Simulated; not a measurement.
# The crystal structure of S

S in the monoclinic space group C2/m; a = 10.974 Å, b = 3.005 Å, c = 5.277 Å and β = 100.0°. This is the relaxed structure, by PBEsol.

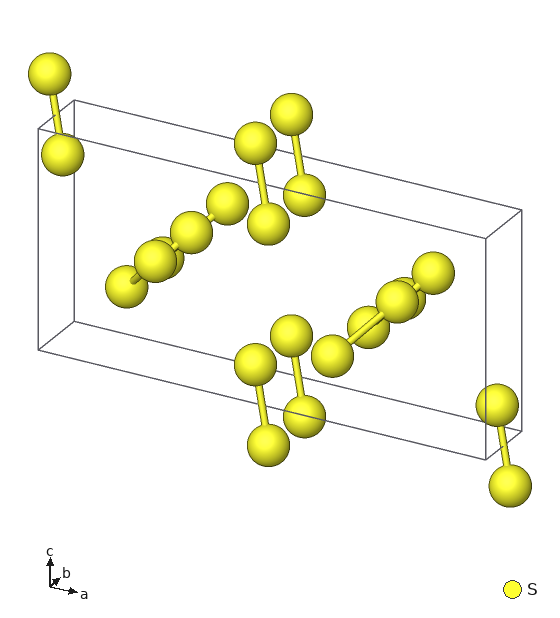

The frame is the conventional cell. Atoms beyond the cell are drawn where they complete the neighbours of those inside.

Of the 8 S atoms in the cell, 4 have two S neighbours, 2.14 Å away. The other 4 have one S neighbour, 1.93 Å away.

With 8 formula units in a cell of 171.4 Å³ the density is 2.49 g/cm³. The run says nothing on whether this crystal structure is the stable one.

The underlying crystal structure is not the ambient form of S, or its cell was measured under non-ambient conditions.

Cost of the run (cell relaxation, PBEsol, S, 4 atoms, k-mesh 14×14×8, cutoff 707.5 eV): 36 s of wall time on 4 threads of Arm Neoverse V2, shared host.
